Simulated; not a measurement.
## CH$_{5}$BOS: molecular dynamics

The run: molecular dynamics of CH$_{5}$BOS. Method and program: RKS PBE0-D4/def2-SVP.

Figures and captions count atoms from 1; the log counts them from 0 in places.

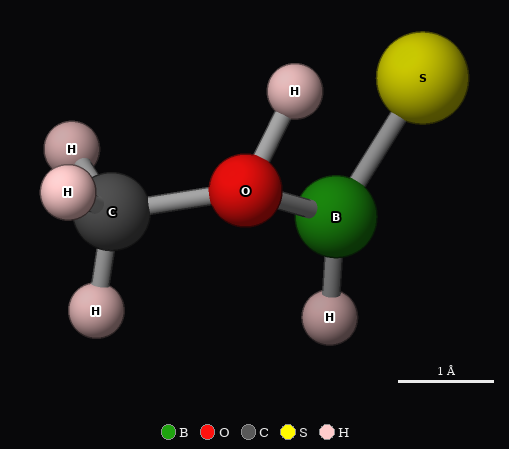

Fig. 1: The structure as given in the input (ball-and-stick view, seen at a tilt).

## The input
```yaml
crystal:
  periodic: [false, false, false]
  atoms:
    - {symbol: B, position_ang: [-1.057087, -0.728182, 0.503975]}
    - {symbol: O, position_ang: [-0.380866, 0.305068, -0.321001]}
    - {symbol: C, position_ang: [1.027189, 0.284159, -0.584430]}
    - {symbol: S, position_ang: [-1.959612, 0.192546, 1.648935]}
    - {symbol: H, position_ang: [-0.899481, 0.983208, 0.478784]}
    - {symbol: H, position_ang: [-0.842151, -1.868268, 0.242868]}
    - {symbol: H, position_ang: [1.274706, -0.672046, -1.044348]}
    - {symbol: H, position_ang: [1.585173, 0.405747, 0.346322]}
    - {symbol: H, position_ang: [1.252029, 1.097667, -1.271205]}
basis:
  gaussian: {orbitals: def2-SVP}
hamiltonian: {xc: pbe0, dispersion: d4}
md: {n_steps: 40, timestep: 0.75, temperature: 300, ensemble: nvt_langevin, seed: 626, friction: 0.01, initial_velocities: maxwell_boltzmann}
```

Launched with:
```bash
dft run in.yaml --threads 4 --pin off --events-out ev --progress --plain --max-ram 9574MiB
```

## Log
```
Functional definition: PBE0
  name "PBE0"
  cite "Adamo & Barone, J. Chem. Phys. 110, 6158 (1999) doi:10.1063/1.478522"
  cite "Perdew, Burke & Ernzerhof, Phys. Rev. Lett. 77, 3865 (1996) doi:10.1103/PhysRevLett.77.3865"
  parent pbe
  parameter a = 0.25
  parameter kappa = 0.804
  parameter beta = 0.06672455060314922
  exchange = (1 - a)*pbe_x(kappa = kappa, mu = beta*pi^2/3) + a*exact_x
  correlation = pbe_c(beta = beta)
921 factors; integrals over basis functions are off by at most 2.6e-4 eV
mean field evaluation 1: about -14660.1516 eV, gradient 3.2e1 eV
mean field evaluation 2: about -14659.5943 eV, gradient 3.8e1 eV
mean field evaluation 4: about -14662.5389 eV, gradient 1.5e0 eV
mean field evaluation 8: about -14662.5890 eV, gradient 9.4e-2 eV
mean field evaluation 16: about -14662.5890 eV, gradient 1.3e-5 eV
mean field -14662.58903035 eV, -538.8402082055 hartree, gradient 1.3e-5 eV, S^2 0.000000; 0 other end points of the search recorded, 0 dependent functions left out
the calculation of the forces begins
reference -14662.58905407 eV, -538.8402090773 hartree; 20, 20 occupied and 65, 65 virtual orbitals, 921 factors
md step     0: t =     0.00 fs  T =   266.7 K  F+E_penalty+E_count = -14662.71734428 eV  E_kin = 0.310224 eV  (27 SCF iters)
these checks for a lower state are left out or cut short: starts, cluster_reference, orbital_swaps, neighbouring_geometries, increment
921 factors; integrals over basis functions are off by at most 2.6e-4 eV
mean field -14662.58239372 eV, -538.8399643141 hartree, gradient 2.0e-5 eV, S^2 0.000000; 0 other end points of the search recorded, 0 dependent functions left out
the calculation of the forces begins
reference -14662.58241746 eV, -538.8399651862 hartree; 20, 20 occupied and 65, 65 virtual orbitals, 921 factors
md step     1: t =     0.75 fs  T =   264.2 K  F+E_penalty+E_count = -14662.71062041 eV  E_kin = 0.307339 eV  (31 SCF iters, 3 dispersion substeps)
[... from here on the SCF iterations and repeated set-up lines of each step are left out, up to the last step ...]
md step     2: t =     1.50 fs  T =   258.4 K  F+E_penalty+E_count = -14662.70324135 eV  E_kin = 0.300636 eV  (31 SCF iters, 3 dispersion substeps)
md step     3: t =     2.25 fs  T =   263.1 K  F+E_penalty+E_count = -14662.69604608 eV  E_kin = 0.306087 eV  (31 SCF iters, 3 dispersion substeps)
md step     4: t =     3.00 fs  T =   259.8 K  F+E_penalty+E_count = -14662.69079088 eV  E_kin = 0.302192 eV  (31 SCF iters, 3 dispersion substeps)
md step     5: t =     3.75 fs  T =   279.3 K  F+E_penalty+E_count = -14662.68722299 eV  E_kin = 0.324956 eV  (31 SCF iters, 3 dispersion substeps)
md step     6: t =     4.50 fs  T =   269.9 K  F+E_penalty+E_count = -14662.68417642 eV  E_kin = 0.314036 eV  (31 SCF iters, 3 dispersion substeps)
md step     7: t =     5.25 fs  T =   286.9 K  F+E_penalty+E_count = -14662.68295557 eV  E_kin = 0.333753 eV  (31 SCF iters, 3 dispersion substeps)
md step     8: t =     6.00 fs  T =   286.3 K  F+E_penalty+E_count = -14662.68499556 eV  E_kin = 0.333011 eV  (31 SCF iters, 3 dispersion substeps)
md step     9: t =     6.75 fs  T =   295.7 K  F+E_penalty+E_count = -14662.69320445 eV  E_kin = 0.344056 eV  (31 SCF iters, 3 dispersion substeps)
md step    10: t =     7.50 fs  T =   309.7 K  F+E_penalty+E_count = -14662.70700299 eV  E_kin = 0.360254 eV  (31 SCF iters, 3 dispersion substeps)
md step    11: t =     8.25 fs  T =   299.1 K  F+E_penalty+E_count = -14662.71884994 eV  E_kin = 0.347948 eV  (31 SCF iters, 3 dispersion substeps)
md step    12: t =     9.00 fs  T =   313.6 K  F+E_penalty+E_count = -14662.72672636 eV  E_kin = 0.364879 eV  (31 SCF iters, 3 dispersion substeps)
md step    13: t =     9.75 fs  T =   307.8 K  F+E_penalty+E_count = -14662.72553834 eV  E_kin = 0.358111 eV  (31 SCF iters, 3 dispersion substeps)
md step    14: t =    10.50 fs  T =   304.1 K  F+E_penalty+E_count = -14662.71478719 eV  E_kin = 0.353792 eV  (31 SCF iters, 3 dispersion substeps)
md step    15: t =    11.25 fs  T =   288.7 K  F+E_penalty+E_count = -14662.70123155 eV  E_kin = 0.335838 eV  (31 SCF iters, 3 dispersion substeps)
md step    16: t =    12.00 fs  T =   286.3 K  F+E_penalty+E_count = -14662.69352843 eV  E_kin = 0.333082 eV  (31 SCF iters, 3 dispersion substeps)
md step    17: t =    12.75 fs  T =   282.8 K  F+E_penalty+E_count = -14662.68922358 eV  E_kin = 0.328937 eV  (27 SCF iters, 3 dispersion substeps)
md step    18: t =    13.50 fs  T =   270.1 K  F+E_penalty+E_count = -14662.67933331 eV  E_kin = 0.314268 eV  (32 SCF iters, 3 dispersion substeps)
md step    19: t =    14.25 fs  T =   253.8 K  F+E_penalty+E_count = -14662.66673392 eV  E_kin = 0.295199 eV  (32 SCF iters, 3 dispersion substeps)
md step    20: t =    15.00 fs  T =   236.9 K  F+E_penalty+E_count = -14662.65749702 eV  E_kin = 0.275546 eV  (32 SCF iters, 3 dispersion substeps)
md step    21: t =    15.75 fs  T =   234.0 K  F+E_penalty+E_count = -14662.65309259 eV  E_kin = 0.272186 eV  (31 SCF iters, 3 dispersion substeps)
md step    22: t =    16.50 fs  T =   218.1 K  F+E_penalty+E_count = -14662.65885290 eV  E_kin = 0.253778 eV  (32 SCF iters, 3 dispersion substeps)
md step    23: t =    17.25 fs  T =   212.0 K  F+E_penalty+E_count = -14662.67626625 eV  E_kin = 0.246638 eV  (32 SCF iters, 3 dispersion substeps)
md step    24: t =    18.00 fs  T =   220.7 K  F+E_penalty+E_count = -14662.69199814 eV  E_kin = 0.256787 eV  (32 SCF iters, 3 dispersion substeps)
md step    25: t =    18.75 fs  T =   193.6 K  F+E_penalty+E_count = -14662.69159015 eV  E_kin = 0.225170 eV  (32 SCF iters, 3 dispersion substeps)
md step    26: t =    19.50 fs  T =   172.6 K  F+E_penalty+E_count = -14662.68041599 eV  E_kin = 0.200829 eV  (32 SCF iters, 3 dispersion substeps)
md step    27: t =    20.25 fs  T =   168.0 K  F+E_penalty+E_count = -14662.66922844 eV  E_kin = 0.195401 eV  (32 SCF iters, 3 dispersion substeps)
md step    28: t =    21.00 fs  T =   161.7 K  F+E_penalty+E_count = -14662.66742363 eV  E_kin = 0.188090 eV  (32 SCF iters, 3 dispersion substeps)
md step    29: t =    21.75 fs  T =   171.0 K  F+E_penalty+E_count = -14662.68025227 eV  E_kin = 0.198891 eV  (32 SCF iters, 3 dispersion substeps)
md step    30: t =    22.50 fs  T =   207.1 K  F+E_penalty+E_count = -14662.70038436 eV  E_kin = 0.240912 eV  (32 SCF iters, 3 dispersion substeps)
md step    31: t =    23.25 fs  T =   201.0 K  F+E_penalty+E_count = -14662.71290690 eV  E_kin = 0.233774 eV  (32 SCF iters, 3 dispersion substeps)
md step    32: t =    24.00 fs  T =   214.9 K  F+E_penalty+E_count = -14662.70999383 eV  E_kin = 0.249971 eV  (32 SCF iters, 3 dispersion substeps)
md step    33: t =    24.75 fs  T =   217.8 K  F+E_penalty+E_count = -14662.69168417 eV  E_kin = 0.253345 eV  (32 SCF iters, 3 dispersion substeps)
md step    34: t =    25.50 fs  T =   201.4 K  F+E_penalty+E_count = -14662.67162365 eV  E_kin = 0.234240 eV  (27 SCF iters, 3 dispersion substeps)
md step    35: t =    26.25 fs  T =   179.3 K  F+E_penalty+E_count = -14662.66414027 eV  E_kin = 0.208537 eV  (32 SCF iters, 3 dispersion substeps)
md step    36: t =    27.00 fs  T =   195.8 K  F+E_penalty+E_count = -14662.67560552 eV  E_kin = 0.227778 eV  (32 SCF iters, 3 dispersion substeps)
md step    37: t =    27.75 fs  T =   210.4 K  F+E_penalty+E_count = -14662.69256661 eV  E_kin = 0.244750 eV  (32 SCF iters, 3 dispersion substeps)
md step    38: t =    28.50 fs  T =   199.9 K  F+E_penalty+E_count = -14662.70060648 eV  E_kin = 0.232546 eV  (31 SCF iters, 3 dispersion substeps)
md step    39: t =    29.25 fs  T =   198.8 K  F+E_penalty+E_count = -14662.70125285 eV  E_kin = 0.231273 eV  (32 SCF iters, 3 dispersion substeps)
these checks for a lower state are left out or cut short: starts, cluster_reference, orbital_swaps, neighbouring_geometries, increment
921 factors; integrals over basis functions are off by at most 3.2e-4 eV
mean field -14662.57077885 eV, -538.8395374753 hartree, gradient 2.0e-5 eV, S^2 0.000000; 0 other end points of the search recorded, 0 dependent functions left out
the calculation of the forces begins
reference -14662.57080344 eV, -538.8395383790 hartree; 20, 20 occupied and 65, 65 virtual orbitals, 921 factors
921 factors; integrals over basis functions are off by at most 3.2e-4 eV
mean field -14662.57077885 eV, -538.8395374753 hartree, gradient 2.0e-5 eV, S^2 0.000000; 1 other end points of the search recorded, 0 dependent functions left out
the calculation of the forces begins
reference -14662.57080344 eV, -538.8395383790 hartree; 20, 20 occupied and 65, 65 virtual orbitals, 921 factors
md step    40: t =    30.00 fs  T =   191.1 K  F+E_penalty+E_count = -14662.69789025 eV  E_kin = 0.222322 eV  (27 SCF iters, 3 dispersion substeps)
```

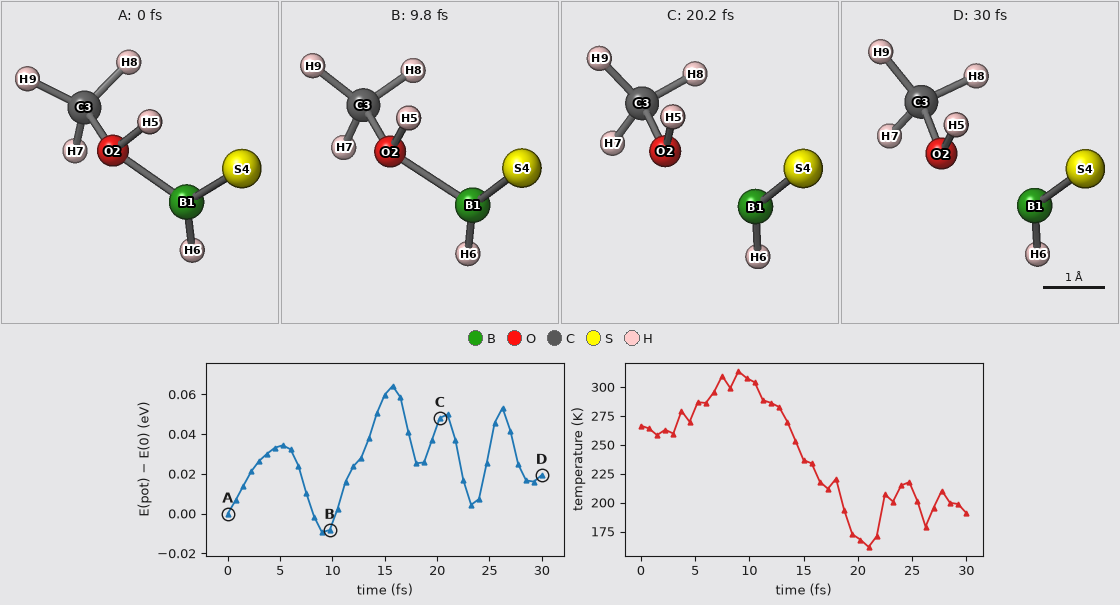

Fig. 2: Frames of the molecular dynamics (ball-and-stick, seen at a tilt) above the curves, on which the letters mark them. The trajectory kept here has 41 frames over 30 fs. The temperature starts at 267 K, ranges from 162 to 314 K and averages 200 K over the second half. The potential energy ends 0.019 eV above its first value. After an unweighted best fit of the last frame on the first, the root-mean-square displacement is 0.31 Å, and H5 has moved furthest (0.51 Å).

```
Total energy: -14662.69791484 eV, -538.8442096368 hartree
Atom 0 at    -1.161532    -0.738895     0.665612 Å, force     0.423533    -0.192679    -0.319692 eV/Å
Atom 1 at    -0.359841     0.312767    -0.512006 Å, force    -0.660544     0.462643     0.514219 eV/Å
Atom 2 at     1.065660     0.421949    -0.615427 Å, force     0.413090    -0.152733     0.202702 eV/Å
Atom 3 at    -2.001155     0.227058     1.739861 Å, force    -0.014148    -0.013256    -0.108995 eV/Å
Atom 4 at    -0.824985     1.097226    -0.070378 Å, force     0.843303    -0.680308    -0.475823 eV/Å
Atom 5 at    -0.876168    -1.894221     0.386702 Å, force    -0.022077     0.542781    -0.009840 eV/Å
Atom 6 at     1.460187    -0.301354    -1.347157 Å, force    -0.441933    -0.091565     0.067921 eV/Å
Atom 7 at     1.542182     0.211314     0.353446 Å, force    -0.055227     0.037947     0.083132 eV/Å
Atom 8 at     1.409136     1.411010    -0.957019 Å, force    -0.485997     0.087170     0.046376 eV/Å
Dipole moment:     0.831883     0.245861    -0.621128 e Å
```

## Trajectory as extended XYZ (Å, eV, eV/Å), 11 of the 41 frames kept, from step=0 to step=40
```
9
Properties=species:S:1:pos:R:3:forces:R:3 step=0 time_fs=0.0 energy=-14662.71734 temperature=266.7
B    -1.0571   -0.7282    0.5040   -0.0816   0.2185   0.0183
O    -0.3809    0.3051   -0.3210    0.2516  -0.0349  -0.0476
C     1.0272    0.2842   -0.5844   -0.4741   0.0098   0.0754
S    -1.9596    0.1925    1.6489   -0.0274   0.0535   0.0607
H    -0.8995    0.9832    0.4788   -0.0871   0.0725   0.0503
H    -0.8422   -1.8683    0.2429    0.0614  -0.3255  -0.0676
H     1.2747   -0.6720   -1.0443    0.0884  -0.2490  -0.1321
H     1.5852    0.4057    0.3463    0.1757   0.0344   0.2391
H     1.2520    1.0977   -1.2712    0.0931   0.2207  -0.1966
9
Properties=species:S:1:pos:R:3:forces:R:3 step=4 time_fs=3.0 energy=-14662.69079 temperature=259.8
B    -1.0719   -0.7510    0.5281   -0.0603   0.5812   0.0657
O    -0.3851    0.3012   -0.3289    0.3741  -0.2314  -0.5596
C     1.0312    0.3019   -0.5869    0.0916  -0.5736   0.6185
S    -1.9587    0.1945    1.6524   -0.2631  -0.3493   0.2686
H    -0.8731    0.9475    0.3792    0.2856   0.6604  -0.0444
H    -0.8052   -1.8552    0.2138    0.0271  -0.6565  -0.0185
H     1.2809   -0.6379   -1.1249   -0.1361   0.3178   0.3442
H     1.5805    0.3587    0.3871   -0.1948  -0.0481  -0.6181
H     1.2966    1.1400   -1.2315   -0.1241   0.2995  -0.0564
9
Properties=species:S:1:pos:R:3:forces:R:3 step=8 time_fs=6.0 energy=-14662.68500 temperature=286.3
B    -1.0895   -0.7720    0.5574    0.2666  -0.1826  -0.3940
O    -0.3879    0.3030   -0.3408    0.7828  -0.9319  -1.2095
C     1.0340    0.3159   -0.5855    0.2738  -0.0070   0.0407
S    -1.9623    0.1967    1.6561   -0.4027  -0.5738   0.4552
H    -0.8312    0.9615    0.2744    0.1387   1.2129   0.3375
H    -0.7834   -1.9008    0.1746   -0.2881   0.4726   0.4152
H     1.2892   -0.5942   -1.1730   -0.2327   0.3523   0.3823
H     1.5694    0.3084    0.3906   -0.1048   0.0244  -0.4507
H     1.3335    1.2036   -1.1925   -0.4335  -0.3669   0.4232
9
Properties=species:S:1:pos:R:3:forces:R:3 step=12 time_fs=9.0 energy=-14662.72673 temperature=313.6
B    -1.1033   -0.7930    0.5871    0.3665   0.1384  -0.6848
O    -0.3869    0.3028   -0.3598    0.5316  -0.0900  -0.4438
C     1.0364    0.3296   -0.5841   -0.2531   0.1294  -0.2319
S    -1.9672    0.1992    1.6608   -0.3740  -0.6219   0.4987
H    -0.7702    1.0603    0.1883    0.2172  -0.1274  -0.1371
H    -0.7935   -1.9297    0.1679   -0.3469   0.8590   0.5726
H     1.2937   -0.5426   -1.1835   -0.0528  -0.2247  -0.2021
H     1.5643    0.2582    0.3630    0.2273   0.1160   0.4419
H     1.3388    1.2408   -1.1339   -0.3157  -0.1787   0.1864
9
Properties=species:S:1:pos:R:3:forces:R:3 step=16 time_fs=12.0 energy=-14662.69353 temperature=286.3
B    -1.1128   -0.8099    0.6141   -0.0947   1.7502  -0.2292
O    -0.3851    0.3039   -0.3818    0.5030   0.8375   0.0776
C     1.0400    0.3471   -0.5874   -0.3394  -0.8889   0.6913
S    -1.9745    0.2009    1.6662   -0.2801  -0.6868   0.4567
H    -0.7104    1.1468    0.0957    0.1060  -1.3150  -0.3762
H    -0.8293   -1.8934    0.2086    0.0413  -0.2969   0.1073
H     1.3068   -0.4981   -1.2071    0.0412  -0.3879  -0.4739
H     1.5804    0.2179    0.3634   -0.0948   0.2680   0.0856
H     1.3165    1.2612   -1.0803    0.1176   0.7197  -0.3393
9
Properties=species:S:1:pos:R:3:forces:R:3 step=20 time_fs=15.0 energy=-14662.65750 temperature=236.9
B    -1.1258   -0.8131    0.6348   -0.4641   2.7399   0.2477
O    -0.3794    0.3102   -0.4043    0.9608  -0.8493  -0.6594
C     1.0415    0.3576   -0.5910    0.3019  -0.6107  -0.1696
S    -1.9803    0.2026    1.6718   -0.3004  -0.6121   0.4869
H    -0.6616    1.1491   -0.0150   -0.6361   0.2165   0.5285
H    -0.8678   -1.8766    0.2787    0.4046  -1.2589  -0.3832
H     1.3128   -0.4809   -1.2689   -0.0746   0.4763   0.1892
H     1.5822    0.2071    0.3722   -0.2798   0.2423  -0.3245
H     1.2920    1.3331   -1.0486    0.0877  -0.3440   0.0845
9
Properties=species:S:1:pos:R:3:forces:R:3 step=24 time_fs=18.0 energy=-14662.69200 temperature=220.7
B    -1.1437   -0.8021    0.6504    0.1876   0.8278  -0.3926
O    -0.3669    0.3128   -0.4281    0.3672  -0.9664  -0.4932
C     1.0469    0.3677   -0.5972    0.0294  -0.0406  -0.7566
S    -1.9825    0.2054    1.6798   -0.4985  -0.2183   0.6494
H    -0.6714    1.1602   -0.0779   -0.5683   0.1647   0.4988
H    -0.8760   -1.9400    0.3332    0.0944   0.3333  -0.0465
H     1.3208   -0.4347   -1.3134    0.0464   0.3787   0.2837
H     1.5550    0.2190    0.3603    0.1663   0.0164   0.1663
H     1.2804    1.3684   -1.0196    0.1754  -0.4957   0.0907
9
Properties=species:S:1:pos:R:3:forces:R:3 step=28 time_fs=21.0 energy=-14662.66742 temperature=161.7
B    -1.1580   -0.7897    0.6583    0.6083  -0.1090  -0.6882
O    -0.3572    0.3149   -0.4502   -0.8480   0.1855   0.1495
C     1.0529    0.3793   -0.6062   -0.5229   0.2733   0.0994
S    -1.9872    0.2108    1.6898   -0.5559   0.0488   0.6308
H    -0.7350    1.1753   -0.0947    0.2938  -1.1719  -0.1110
H    -0.8801   -1.9671    0.3712   -0.0566   1.0033   0.0376
H     1.3389   -0.3744   -1.3277    0.2770  -0.4109  -0.2326
H     1.5251    0.2384    0.3612    0.4557  -0.1436   0.3402
H     1.2810    1.3674   -0.9940    0.3487   0.3244  -0.2258
9
Properties=species:S:1:pos:R:3:forces:R:3 step=32 time_fs=24.0 energy=-14662.70999 temperature=214.9
B    -1.1666   -0.7793    0.6596    0.2588   0.9371  -0.1693
O    -0.3553    0.3187   -0.4695   -0.2447  -1.6421  -0.6065
C     1.0545    0.3943   -0.6135   -0.0542   0.4706   0.8770
S    -1.9920    0.2143    1.7047   -0.4063   0.0340   0.3819
H    -0.7794    1.1090   -0.1229   -0.1272   0.7421   0.4669
H    -0.8993   -1.9057    0.4073    0.2518  -0.2603  -0.3227
H     1.3853   -0.3472   -1.3299    0.0588  -0.4375  -0.2384
H     1.5207    0.2404    0.3781    0.1459  -0.0266  -0.2707
H     1.3151    1.3876   -0.9847    0.1171   0.1827  -0.1181
9
Properties=species:S:1:pos:R:3:forces:R:3 step=36 time_fs=27.0 energy=-14662.67561 temperature=195.8
B    -1.1664   -0.7633    0.6624   -0.0091   1.6357   0.1576
O    -0.3572    0.3171   -0.4906   -0.1738  -1.2850  -0.4797
C     1.0567    0.4102   -0.6118    0.6944   0.2540  -0.4346
S    -1.9960    0.2194    1.7224   -0.2027  -0.0166   0.1034
H    -0.8123    1.0839   -0.1132    0.1070   0.6881   0.3101
H    -0.8979   -1.8570    0.4142    0.4369  -1.1414  -0.4933
H     1.4452   -0.3356   -1.3555   -0.5870   0.3680   0.5683
H     1.5229    0.2302    0.3662    0.1318  -0.0062   0.0411
H     1.3702    1.4186   -0.9807   -0.3975  -0.4967   0.2271
9
Properties=species:S:1:pos:R:3:forces:R:3 step=40 time_fs=30.0 energy=-14662.69789 temperature=191.1
B    -1.1615   -0.7389    0.6656    0.4235  -0.1927  -0.3197
O    -0.3598    0.3128   -0.5120   -0.6605   0.4626   0.5142
C     1.0657    0.4219   -0.6154    0.4131  -0.1527   0.2027
S    -2.0012    0.2271    1.7399   -0.0141  -0.0133  -0.1090
H    -0.8250    1.0972   -0.0704    0.8433  -0.6803  -0.4758
H    -0.8762   -1.8942    0.3867   -0.0221   0.5428  -0.0098
H     1.4602   -0.3014   -1.3472   -0.4419  -0.0916   0.0679
H     1.5422    0.2113    0.3534   -0.0552   0.0379   0.0831
H     1.4091    1.4110   -0.9570   -0.4860   0.0872   0.0464
```

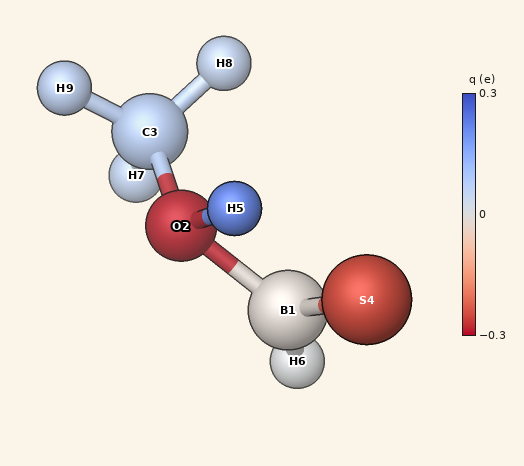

Fig. 3: Mulliken charges, as the colour of each atom (ball-and-stick view, seen at a tilt; atoms are numbered from 1 in the order of the input). By element: B −0.01, O −0.28, C +0.09, S −0.24 and H +0.01 to +0.21 e.

## Results in brief

| quantity | value |
| --- | --- |
| outcome | finished |
| mean temperature over the second half | 200 K |
| trajectory | 40 steps, 30 fs |
| ensemble | nvt_langevin |
| temperature in the input | 300 K |
| time step | 0.75 fs |
| potential energy (last step) | −14662.6979 eV |
| mean-field energy (last step) | −14662.5708 eV |
| dispersion energy (last step) | −0.1271 eV |
| SCF solution under orbital rotations (last step) | stable |
| largest force (length of the vector) (last step) | 1.183 eV/Å |
| dipole moment (last step) | 5.12 D |
| hardware | 4 threads of Arm Neoverse V1, 23 GiB of memory available, shared host |
| wall time | 43 s (CPU time 2.6 min) |
| peak memory | 0.42 GiB |

So short a trajectory is not equilibrated. The logged temperature at the start can lie below the typed one, since it is counted over all degrees of freedom. The mean temperature stays far from the 300 K of the thermostat over the second half: the run isn't equilibrated.
